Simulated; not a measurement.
## Run report: C9H17NZr, single-point calculation

The run: single-point calculation of C9H17NZr. Method and program: RKS B3LYP5/cc-pVTZ-DK.

Some settings of this run were made unusual or wrong on purpose. The geometry comes from this level: PBE0-D4/def2-TZVP. Figures and captions count atoms from 1; the log counts them from 0 in places.

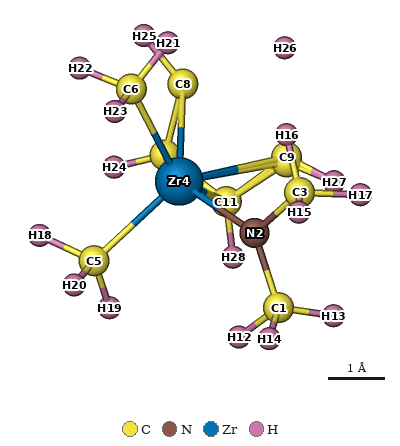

**Figure 1.** The input geometry (ball-and-stick view, seen at a tilt; atoms are numbered from 1 in the order of the input). Sticks mark near contacts. Bond lengths as drawn: C–C 0.09 to 1.51 Å, C–H 0.95 to 1.17 Å, C–N 1.38 to 1.43 Å, C–Zr 2.13 to 2.60 Å and N–Zr 2.13 Å.

## Input
```yaml
crystal:
  periodic: [false, false, false]
  atoms:
    - {symbol: C, position_ang: [-1.732780, -2.151692, 0.466503]}
    - {symbol: N, position_ang: [-1.039606, -1.037140, 1.031341]}
    - {symbol: C, position_ang: [-0.679127, -1.244353, 2.349524]}
    - {symbol: Zr, position_ang: [-0.149098, 0.492870, -0.161614]}
    - {symbol: C, position_ang: [-1.604099, 0.964803, -1.645983]}
    - {symbol: C, position_ang: [-0.017537, 2.232509, 1.242590]}
    - {symbol: C, position_ang: [1.494997, 0.760120, -2.021066]}
    - {symbol: C, position_ang: [2.231289, 1.240126, -0.897441]}
    - {symbol: C, position_ang: [1.894553, -1.026962, -0.560597]}
    - {symbol: C, position_ang: [1.844553, -1.076962, -0.610597]}
    - {symbol: C, position_ang: [1.267475, -0.612665, -1.865146]}
    - {symbol: H, position_ang: [-1.966116, -1.907708, -0.648759]}
    - {symbol: H, position_ang: [-1.246697, -3.087824, 0.515214]}
    - {symbol: H, position_ang: [-2.751617, -2.237526, 0.929229]}
    - {symbol: H, position_ang: [-1.557188, -1.335998, 3.052524]}
    - {symbol: H, position_ang: [-0.032726, -0.475550, 2.728241]}
    - {symbol: H, position_ang: [-0.067504, -2.212729, 2.475856]}
    - {symbol: H, position_ang: [-1.454637, 2.002591, -2.126648]}
    - {symbol: H, position_ang: [-1.691074, 0.207339, -2.484440]}
    - {symbol: H, position_ang: [-2.641211, 1.108959, -1.162420]}
    - {symbol: H, position_ang: [0.768179, 2.148860, 1.970348]}
    - {symbol: H, position_ang: [0.148629, 3.175571, 0.670274]}
    - {symbol: H, position_ang: [-0.980918, 2.340054, 1.724630]}
    - {symbol: H, position_ang: [1.241090, 1.367364, -2.853146]}
    - {symbol: H, position_ang: [2.487545, 2.318772, -0.662249]}
    - {symbol: H, position_ang: [2.807021, 0.156404, 0.979118]}
    - {symbol: H, position_ang: [1.813453, -1.965974, -0.272088]}
    - {symbol: H, position_ang: [0.813318, -1.294201, -2.565176]}
basis:
  gaussian: {orbitals: cc-pVTZ-DK, final_grid: {core_spheres: 8, valence_spheres: 7, degree: 23}}
hamiltonian: {xc: {name: B3LYP5}}
output: {forces: true}
```

Machine: 11 CPU threads, shared host.

Command:
```bash
dft run in.yaml --threads 11 --pin off --events-out ev --progress --plain --max-ram 174080MiB --backend cuda --devices 0, --max-vram 75GiB
```

## The program's output
```
Functional definition: B3LYP5
  name "B3LYP5"
  cite "Stephens, Devlin, Chabalowski & Frisch, J. Phys. Chem. 98, 11623 (1994) doi:10.1021/j100096a001"
  cite "Becke, Phys. Rev. A 38, 3098 (1988) doi:10.1103/PhysRevA.38.3098"
  cite "Lee, Yang & Parr, Phys. Rev. B 37, 785 (1988) doi:10.1103/PhysRevB.37.785"
  cite "Vosko, Wilk & Nusair, Can. J. Phys. 58, 1200 (1980) doi:10.1139/p80-159"
  parameter a0 = 0.2
  parameter ax = 0.72
  parameter ac = 0.81
  exchange = (1 - a0 - ax)*slater_x + ax*b88_x + a0*exact_x
  correlation = (1 - ac)*vwn5_c + ac*lyp_c
3313 factors; their error is unknown
mean field evaluation 1: about -105166.2608 eV, gradient 2.0e2 eV
mean field evaluation 2: about -104947.2755 eV, gradient 3.1e2 eV
mean field evaluation 4: about -105223.0374 eV, gradient 8.3e1 eV
mean field evaluation 8: about -105242.2658 eV, gradient 8.0e0 eV
mean field evaluation 16: about -105242.4905 eV, gradient 4.0e-2 eV
a density is far from that of the atoms, so the factors are made again for it
4045 factors; integrals over basis functions are off by at most 1.2e-3 eV
mean field evaluation 32: about -105241.5106 eV, gradient 3.0e0 eV
mean field -105242.65047587 eV, -3867.5960689575 hartree, gradient 8.6e-5 eV, S^2 0.000000; 0 other end points of the search recorded, 1 dependent functions left out
the calculation of the forces begins
reference -105242.65093541 eV, -3867.5960858455 hartree; 59, 59 occupied and 555, 555 virtual orbitals, 4045 factors
Total energy: -105242.65093541 eV, -3867.5960858455 hartree
Relativity: scalar
Atom 0 at    -1.732780    -2.151692     0.466503 Å, force    -1.946341     2.241811    -2.195389 eV/Å
Atom 1 at    -1.039606    -1.037140     1.031341 Å, force     1.242595     1.176992    -2.644985 eV/Å
Atom 2 at    -0.679127    -1.244353     2.349524 Å, force     0.627189    -1.988001     2.410681 eV/Å
Atom 3 at    -0.149098     0.492870    -0.161614 Å, force     3.106525    -4.464798    -0.371014 eV/Å
Atom 4 at    -1.604099     0.964803    -1.645983 Å, force    -2.011286     1.443944    -1.435968 eV/Å
Atom 5 at    -0.017537     2.232509     1.242590 Å, force     0.122479     0.625015    -1.350538 eV/Å
Atom 6 at     1.494997     0.760120    -2.021066 Å, force    -1.318409    -8.982374    -0.356541 eV/Å
Atom 7 at     2.231289     1.240126    -0.897441 Å, force    -4.855273    -6.519334    -3.977468 eV/Å
Atom 8 at     1.894553    -1.026962    -0.560597 Å, force 35204.522751 35016.131117 35169.210242 eV/Å
Atom 9 at     1.844553    -1.076962    -0.610597 Å, force -35223.056796 -35062.835127 -35135.758357 eV/Å
Atom 10 at     1.267475    -0.612665    -1.865146 Å, force    15.311975   -26.461988    25.588946 eV/Å
Atom 11 at    -1.966116    -1.907708    -0.648759 Å, force     0.659407    -1.062679     1.575184 eV/Å
Atom 12 at    -1.246697    -3.087824     0.515214 Å, force     0.789122    -1.022007    -0.003642 eV/Å
Atom 13 at    -2.751617    -2.237526     0.929229 Å, force     0.679307    -0.316140    -0.298284 eV/Å
Atom 14 at    -1.557188    -1.335998     3.052524 Å, force     0.578192     0.122210    -0.477472 eV/Å
Atom 15 at    -0.032726    -0.475550     2.728241 Å, force     0.273993     0.577289     0.299977 eV/Å
Atom 16 at    -0.067504    -2.212729     2.475856 Å, force    -0.775182     0.901852    -0.303607 eV/Å
Atom 17 at    -1.454637     2.002591    -2.126648 Å, force     0.196094    -1.390006     0.454763 eV/Å
Atom 18 at    -1.691074     0.207339    -2.484440 Å, force    -0.128172     0.799679     0.926501 eV/Å
Atom 19 at    -2.641211     1.108959    -1.162420 Å, force     1.229503    -0.461478    -0.611810 eV/Å
Atom 20 at     0.768179     2.148860     1.970348 Å, force     0.341674     0.047998     0.500188 eV/Å
Atom 21 at     0.148629     3.175571     0.670274 Å, force    -0.026475    -0.437412     0.403588 eV/Å
Atom 22 at    -0.980918     2.340054     1.724630 Å, force    -0.350611    -0.086019     0.372380 eV/Å
Atom 23 at     1.241090     1.367364    -2.853146 Å, force     0.758192     1.330114    -0.105062 eV/Å
Atom 24 at     2.487545     2.318772    -0.662249 Å, force     0.997308    -3.060687     1.727668 eV/Å
Atom 25 at     2.807021     0.156404     0.979118 Å, force    -3.468276    -2.853343    -8.012449 eV/Å
Atom 26 at     1.813453    -1.965974    -0.272088 Å, force     8.332056    83.527259   -42.295959 eV/Å
Atom 27 at     0.813318    -1.294201    -2.565176 Å, force    -1.831542    13.016112    -3.271572 eV/Å
Dipole moment:     0.006425     0.272923    -0.251537 e Å
```

## What the run reported

| quantity | value |
| --- | --- |
| outcome | converged |
| total energy | −105242.6509 eV |
| SCF solution under orbital rotations | stable |
| largest force (length of the vector) | 60865.324 eV/Å |
| dipole moment | 1.78 D |
| wall time | 19 s (CPU time 43 s) |
| peak memory | 1.8 GiB |

## Diagnosis

This input holds a deliberate fault: two atoms are placed far too close. The run converged all the same; its numbers are those of the faulty input and shouldn't be used.

Hardware: one NVIDIA H100 GPU, with 11 threads of AMD EPYC 7R13. The machine was shared, and the program was a development build.
